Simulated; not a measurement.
Single-point calculation of Ti

The run: single-point calculation of Ti (slab, 6 atoms in the cell). Method and program: DFT PBE, scalar-relativistic, plane waves, PAW, PAW set soft_1, no spin polarisation.

The structure derives from a Materials Project entry. Figures and captions count atoms from 1; the log counts them from 0 in places.

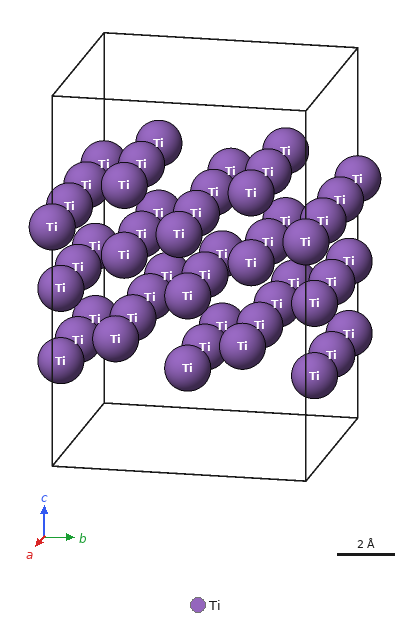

**Figure 1.** The structure as given in the input (spheres-only view of the 3 × 2 repeat of the cell, with the vacuum cut short, seen slightly off an axis).

## Summary

- outcome: converged
- electrons treated: 72
- free energy: −14994.4404 eV
- work function, top face: 3.43 eV
- work function, bottom face: 3.37 eV
- Fermi energy: 2.752 eV
- gap on the k-point mesh: none (metallic)
- work function (upper face): 3.43 eV
- largest force (length of the vector): 0.354 eV/Å
- hardware: 2 threads of Arm Neoverse N1, 98 GiB of memory available, shared host
- wall time: 29 s (CPU time 55 s)
- peak memory: 0.52 GiB

## The input
```yaml
crystal:
  lattice:
    - [2.8319727849, 0.0, 0.0]
    - [0.0, 4.5793473376, 0.0]
    - [0.0, 0.0, 22.0506931396]
  atoms:
    - { symbol: Ti, position: [0.5, 0.0, 0.1814001934] }
    - { symbol: Ti, position: [0.0, 0.5, 0.2413504045] }
    - { symbol: Ti, position: [0.5, 0.0, 0.3013006156] }
    - { symbol: Ti, position: [0.5, 0.5, 0.3625816749] }
    - { symbol: Ti, position: [0.0, 0.0, 0.4208168374] }
    - { symbol: Ti, position: [0.5, 0.5, 0.478474444] }
basis:
  ecutwfc: 420
kpoints:
  mp_grid: { grid: [9, 6, 1] }
hamiltonian:
  xc: pbe
  pseudopotentials: { kind: paw, paw: { folder: soft_1 } }
scf:
  occupations: { method: gaussian, width: 0.1 }
output:
  forces: true
  eigenvalues: true
efield:
  axis: 3
  dipole_correction: true
  ramp_width: 0.04
```

Launch command:
```bash
dft run input.yaml --threads 2 --pin off --max-ram 6144MiB --backend cpu --events-out ev --progress --plain --runs-dir out
```

## What the program printed
```
Engine: dft, aarch64-unknown-linux-gnu
Pseudopotentials: kind: paw
Pseudopotential: Ti, paw, valence charge 12, recommended cutoff 420 eV (normal), [file]
Functional definition: PBE
  parameter kappa = 0.804
  parameter beta = 0.06672455060314922
  exchange = pbe_x(kappa = kappa, mu = beta*pi^2/3)
  correlation = pbe_c(beta = beta)
Crystal: 6 atoms, lattice volume = 285.966 Å³
Basis set: ecut = 420 eV, 5575 PW (Γ), exchange–correlation on 40×64×300 points (8 copies of the dense FFT grid, shifted against one another)
Bands: 44, of which v1, the nominal top of the filled ones, is band 36 counted from 1 (35 counted from 0)
Symmetry: 4 space group operations
Space group: Pmm2 (ITA 25), of the structure as read, at distance tolerance 6.6e-5 Å
k-points: 20 of 54
Non-local potential: Ti, projectors of the file, l = 0: 3, l = 1: 2, l = 2: 3, l = 3: 1
PAW form: soft (Blöchl's): semilocal exchange-correlation on the pseudo side does not see the compensation charge
PAW one-centre angular grid: Ti, 590 points (default); XC on 64 Gauss nodes
Initial density: superposition of atomic densities (neutral atoms: chi_scale 0, normalization atom)
Initial wavefunctions: pseudopotential atomic-orbital guess
Functional: x = pbe(κ = 0.804, μ = 0.2195149727645171), c = pbe(β = 0.06672455060314922)
SCF iter   1: F=—  HF=-15000.584282 eV  |F-HF|=—  |Δ(HF+E_count)|=         —  Δρ=5.73e-2  dr2=9.04e1  ethr=3.10e-3  p=0.000 e·Å  D=3.58e-9 V/Å  ΔV_dip=-0.00 eV  dr2_dipole=4.50e-1  V_vac-E_F(+/−)=7.95/7.95 eV  ⟨swp⟩=9.4  Hψ=4143  notcnv=0
efield: sawtooth ramp at fractional position 0.8099 (placed from the atoms, in the widest stretch of the axis that holds none; the zero of the levels goes with the place), width 0.0400; the density the first Hamiltonian is built on has a dipole p = 0.000 e·Å; the dipole correction subtracts the counter field D = 3.58e-9 V/Å, which shifts the + side's vacuum level by -0.00 eV against the − side's; the planar-averaged density in the ramp window peaks in size at 7.9e-7 e/Å³
preconditioner: auto → LDOS  [metal: Δε(μ)=0.005 eV  Ē_g=2.664 eV  σ=0.100 eV  W_gap=0.03  n_scr=36 (ndim 8)  ℏωp=10.8 eV  f_vac=0.526  D(μ)=10.05/eV (n_scr^D=64)  β→1.0]
SCF iter   2: F=—  HF=-14997.047802 eV  |F-HF|=—  |Δ(HF+E_count)|=    3.54e0  Δρ=5.21e-2  dr2=7.47e1  ethr=3.10e-3  p=0.045 e·Å  D=2.86e-2 V/Å  ΔV_dip=-0.63 eV  dr2_dipole=1.93e0  V_vac-E_F(+/−)=0.78/1.41 eV  ⟨swp⟩=8.5  Hψ=3774  notcnv=0  defer=30
SCF iter   3: F=—  HF=-14994.473010 eV  |F-HF|=—  |Δ(HF+E_count)|=    2.57e0  Δρ=1.33e-2  dr2=1.36e0  ethr=3.10e-3  p=0.014 e·Å  D=9.09e-3 V/Å  ΔV_dip=-0.20 eV  dr2_dipole=1.55e-2  V_vac-E_F(+/−)=3.97/4.17 eV  ⟨swp⟩=6.1  Hψ=2605  notcnv=0  defer=15
SCF iter   4: F=—  HF=-14994.429488 eV  |F-HF|=—  |Δ(HF+E_count)|=   4.35e-2  Δρ=4.39e-3  dr2=9.09e-2  ethr=1.88e-3  p=-0.003 e·Å  D=-2.16e-3 V/Å  ΔV_dip=0.05 eV  dr2_dipole=1.74e-3  V_vac-E_F(+/−)=3.61/3.56 eV  ⟨swp⟩=4.1  Hψ=1460  notcnv=0  defer=9
SCF iter   5: F=—  HF=-14994.436565 eV  |F-HF|=—  |Δ(HF+E_count)|=   7.08e-3  Δρ=1.90e-3  dr2=2.63e-2  ethr=1.26e-4  p=-0.004 e·Å  D=-2.79e-3 V/Å  ΔV_dip=0.06 eV  dr2_dipole=9.27e-4  V_vac-E_F(+/−)=3.42/3.36 eV  ⟨swp⟩=2.9  Hψ=1467  notcnv=0  defer=9
SCF iter   6: F=—  HF=-14994.440083 eV  |F-HF|=—  |Δ(HF+E_count)|=   3.52e-3  Δρ=6.92e-4  dr2=2.79e-3  ethr=3.66e-5  p=-0.003 e·Å  D=-1.91e-3 V/Å  ΔV_dip=0.04 eV  dr2_dipole=1.34e-5  V_vac-E_F(+/−)=3.42/3.37 eV  ⟨swp⟩=2.0  Hψ=1036  notcnv=0  defer=9
SCF iter   7: F=—  HF=-14994.440432 eV  |F-HF|=—  |Δ(HF+E_count)|=   3.48e-4  Δρ=2.18e-4  dr2=5.23e-4  ethr=3.88e-6  p=-0.003 e·Å  D=-2.10e-3 V/Å  ΔV_dip=0.05 eV  dr2_dipole=1.15e-6  V_vac-E_F(+/−)=3.43/3.39 eV  ⟨swp⟩=2.2  Hψ=1103  notcnv=0  defer=9
SCF iter   8: F=—  HF=-14994.440456 eV  |F-HF|=—  |Δ(HF+E_count)|=   2.48e-5  Δρ=9.37e-5  dr2=9.92e-5  ethr=7.26e-7  p=-0.004 e·Å  D=-2.36e-3 V/Å  ΔV_dip=0.05 eV  dr2_dipole=8.87e-7  V_vac-E_F(+/−)=3.43/3.38 eV  ⟨swp⟩=1.9  Hψ=996  notcnv=0  defer=9
SCF iter   9: F=—  HF=-14994.440414 eV  |F-HF|=—  |Δ(HF+E_count)|=   4.28e-5  Δρ=2.69e-5  dr2=3.94e-6  ethr=1.38e-7  p=-0.004 e·Å  D=-2.44e-3 V/Å  ΔV_dip=0.05 eV  dr2_dipole=9.61e-7  V_vac-E_F(+/−)=3.43/3.37 eV  ⟨swp⟩=2.2  Hψ=1054  notcnv=0  defer=9
SCF iter  10: F=—  HF=-14994.440416 eV  |F-HF|=—  |Δ(HF+E_count)|=   2.00e-6  Δρ=1.06e-5  dr2=9.51e-7  ethr=5.47e-9  p=-0.004 e·Å  D=-2.41e-3 V/Å  ΔV_dip=0.05 eV  dr2_dipole=8.73e-8  V_vac-E_F(+/−)=3.43/3.37 eV  ⟨swp⟩=3.0  Hψ=1306  notcnv=0  defer=9
SCF iter  11: F=-14994.440416 eV  HF=-14994.440416 eV  |F-HF|=1.29e-8  |Δ(HF+E_count)|=   2.65e-7  Δρ=3.68e-6  dr2=7.21e-8  ethr=1.39e-10  p=-0.004 e·Å  D=-2.38e-3 V/Å  ΔV_dip=0.05 eV  dr2_dipole=5.85e-10  V_vac-E_F(+/−)=3.43/3.37 eV  ⟨swp⟩=15.9  Hψ=5094  notcnv=0
SCF 1 converged in 11 iterations: F = -14994.440416 eV  dr2 = 7.21e-8
  greatest PAW one-centre occupation: 0.999 electrons in one spin orbital (limit 2), on the Ti atom at site 1 (counted from 0), in its partial waves of l = 0
```

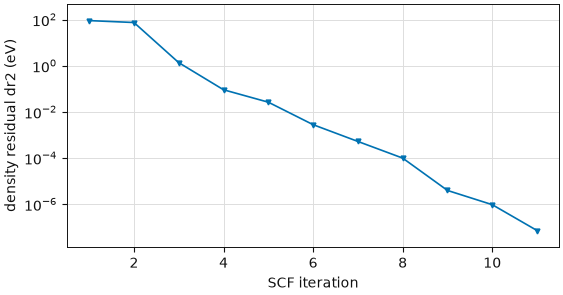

**Figure 2.** Convergence of the self-consistent field: density residual dr2 against the SCF iteration. The residual falls at every step.

```
SCF converged after 11 iterations
Free energy (F): -14994.440416 eV
Harris-Foulkes:  -14994.440416 eV  (|F-HF|=1.29e-8)
Internal energy: -14994.397759 eV  (E = F + TS)
E sigma→0 (E₀):  -14994.419087 eV
Entropy (-TS):   -0.042657 eV (-7.110 meV/atom)
Fermi energy:    2.751657 eV
Dipole field:    D = -0.002355 V/Å  (p = -0.003722 e·Å, saw-weighted, corrected)
Work function:   Φ+ = 3.4253 eV   Φ− = 3.3734 eV
Levels:          The Fermi level and band energies are counted from a zero that moves with the ramp; work functions are not
--- Per-component energies (eV) ---
  E_band       = -1705.334754
  E_kinetic    = 1683.042416
  E_local      = -60448.077256  (includes V_loc(G=0)·N_el)
  E_nonlocal   = 365.600198
  E_hartree    = 29302.874958
  E_xc         = -692.240343
  E_vxc        = -866.304707  (∫ρ·V_xc dr)
  E_paw        = -6254.190461  (= ΣΔE_a)
  E_vpaw       = -1045.305213  (= ΣTr[D̂ρ^β])
  E_aug_tail   = -0.000472  (compensation charges beyond the density's cutoff)
  E_efield     = 0.000004  (sawtooth field / dipole correction)
  E_vefield    = 0.003935  (∫n·V_field dr)
  E_ewald      = 21048.593196
  E_smearing   = -0.042657  (= −TS)
  E_closure    = -0.000000  (closes the sum)
  Σ components = -14994.440416   (vs F -14994.440416, Δ=0.00e0)
--- Forces (eV/Å), atoms counted from 1 ---
  atom   1  Ti     0.00000000     0.00000000     0.35436647
  atom   2  Ti     0.00000000     0.00000000     0.01333310
  atom   3  Ti     0.00000000     0.00000000    -0.32507200
  atom   4  Ti     0.00000000     0.00000000    -0.02797002
  atom   5  Ti     0.00000000     0.00000000    -0.03325235
  atom   6  Ti     0.00000000     0.00000000     0.01857376
  max |Σ_I F_I| component: 2.10e-5 eV/Å
--- Band table (eV; the first three rows and the last of 20) ---
  k-point 0: bands = ["-54.1867", "-54.1431", "-54.0648", "-54.0290", "-53.8131", "-53.6971", "-30.6988", "-30.6781", "-30.5739", "-30.5210", "-30.3698", "-30.3464", "-30.3325", "-30.2187", "-30.1249", "-30.1060", "-30.0821", "-30.0242", "-29.9959", "-29.9931", "-29.8665", "-29.8361", "-29.7978", "-29.7472", "-2.8316", "-1.5891", "-0.0351", "0.4734", "0.9098", "1.3202", "1.8692", "1.9709", "2.0460", "2.1301", "2.5798", "2.7073", "2.8068", "2.8680", "3.0650", "3.0844", "3.5478", "3.6318", "3.8140", "3.9103"]
  k-point 1: bands = ["-54.1848", "-54.1405", "-54.0660", "-54.0308", "-53.8077", "-53.7041", "-30.7117", "-30.6913", "-30.5392", "-30.5021", "-30.4272", "-30.3479", "-30.2773", "-30.2134", "-30.1452", "-30.1002", "-30.0759", "-30.0280", "-30.0032", "-29.9979", "-29.8650", "-29.8272", "-29.8029", "-29.7590", "-2.6011", "-1.4070", "0.0337", "0.3761", "0.8698", "1.0594", "1.7826", "2.0072", "2.0535", "2.3415", "2.4796", "2.6311", "2.9020", "3.0848", "3.1196", "3.1199", "3.5388", "3.5730", "3.9017", "4.0015"]
  k-point 2: bands = ["-54.1809", "-54.1351", "-54.0685", "-54.0349", "-53.7934", "-53.7216", "-30.7300", "-30.7157", "-30.4990", "-30.4647", "-30.4298", "-30.3540", "-30.2636", "-30.2188", "-30.1459", "-30.0856", "-30.0595", "-30.0386", "-30.0380", "-30.0114", "-29.8600", "-29.8150", "-29.8149", "-29.7735", "-1.9474", "-0.8987", "-0.0799", "0.1931", "0.5173", "0.6675", "1.8455", "2.1136", "2.1347", "2.2221", "2.6290", "2.6724", "2.9860", "3.0783", "3.1209", "3.2444", "3.3756", "3.4101", "3.9769", "4.0229"]
  k-point 19: bands = ["-54.1262", "-54.0791", "-54.0169", "-53.9836", "-53.7299", "-53.6810", "-30.6486", "-30.6463", "-30.5557", "-30.5532", "-30.5426", "-30.5382", "-30.3647", "-30.3516", "-30.3197", "-30.2848", "-30.2624", "-30.2478", "-30.1535", "-30.1221", "-30.0964", "-30.0922", "-29.7769", "-29.7440", "0.4901", "0.5100", "0.8622", "0.8826", "1.4391", "1.5051", "1.8058", "1.8074", "2.0700", "2.0910", "2.5378", "2.5674", "3.3329", "3.4098", "3.4272", "3.4519", "3.6011", "3.6057", "3.9482", "3.9607"]
```

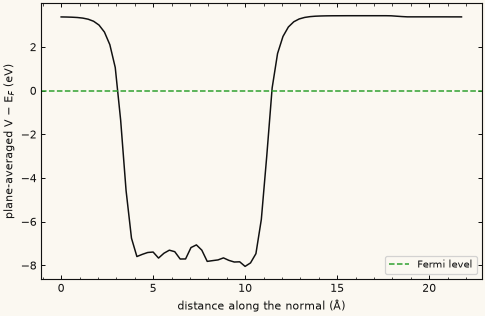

**Figure 3.** Plane average of the electrostatic potential energy of an electron across the cell, from the Fermi level. The vacuum level lies 3.43 eV above the Fermi level on the upper side and 3.37 eV on the lower.

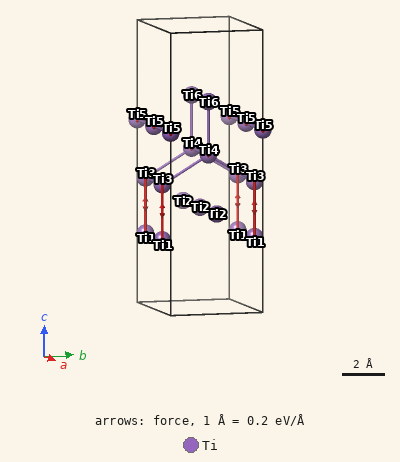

**Figure 4.** Forces on the atoms as red arrows (ball-and-stick view of the 2 × 1 repeat of the cell, with the vacuum cut short, seen slightly off an axis; atoms are numbered from 1 in the order of the input); the smallest are left out. The largest act on Ti1 (0.35 eV/Å); Ti3 (0.33 eV/Å). The geometry is not a stationary point of this energy.
